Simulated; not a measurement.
## ZnH₂O: single-point calculation

- system: ZnH₂O
- method: RHF-MP2, frozen core with 3s3p of Cu, Zn/def2-QZVPP

The geometry comes from this level: PBE0-D4/def2-TZVP.

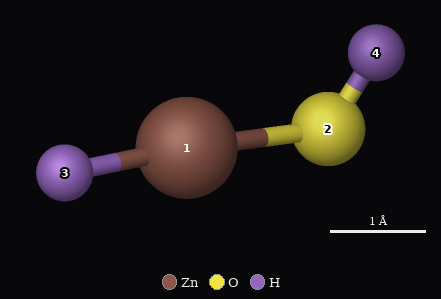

Fig. 1: The structure as given in the input (ball-and-stick view, seen at a tilt; atoms are numbered from 1 in the order of the input). Sticks mark near contacts. Bond lengths as drawn: H–O 0.96 Å, H–Zn 1.51 Å and O–Zn 1.77 Å.

## Summary

```tsv
quantity	value
outcome	converged
total energy	−50469.8694 eV
mean-field energy	−50447.4789 eV
SCF solution under orbital rotations	stable
hardware	4 threads of Arm Neoverse V1, 23 GiB of memory available, shared host
wall time	2.5 s (CPU time 8.9 s)
peak memory	0.5 GiB
```

## The input
```yaml
crystal:
  periodic: [false, false, false]
  atoms:
    - {symbol: Zn, position_ang: [-1.298948, -0.696389, 0.264828]}
    - {symbol: O, position_ang: [-0.309551, -1.601310, 1.427277]}
    - {symbol: H, position_ang: [-2.227194, 0.016231, -0.696088]}
    - {symbol: H, position_ang: [0.618570, -1.375573, 1.495813]}
basis:
  gaussian: {orbitals: "def2-QZVPP.json"}
correlation: {method: mp2, frozen_orbitals: {H: 0, O: 1, Zn: 9}}
```

Launched with:
```bash
dft run in.yaml --threads 4 --pin off --events-out ev --progress --plain --max-ram 9574MiB
```

## Output
```
Functional definition: HF
  name "HF"
  cite "Fock, Z. Phys. 61, 126 (1930) doi:10.1007/BF01340294"
  parent pbe
  exchange = exact_x
  correlation = 0
1418 factors; integrals over basis functions are off by at most 1.1e-3 eV
mean field evaluation 1: about -50443.7256 eV, gradient 4.4e1 eV
mean field evaluation 2: about -50443.8520 eV, gradient 4.4e1 eV
mean field evaluation 4: about -50447.4422 eV, gradient 3.2e0 eV
mean field evaluation 8: about -50447.4784 eV, gradient 4.9e-1 eV
mean field evaluation 16: about -50447.4789 eV, gradient 2.3e-6 eV
mean field -50447.47888283 eV, -1853.9106544145 hartree, gradient 2.3e-6 eV, S^2 0.000000; 0 other end points of the search recorded, 0 dependent functions left out
10 core orbitals not correlated: weight in the atoms' cores, before any rotation towards them, 1.000 or more for the frozen orbitals, at most 0.000 for the correlated occupied ones
reference -50447.47888283 eV, -1853.9106544145 hartree; 10, 10 occupied and 197, 197 virtual orbitals, 1418 factors
second order -22.39051626 eV of doubles, -0.00000000 eV of singles
Total energy: -50469.86939909 eV, -1854.7334907103 hartree
```
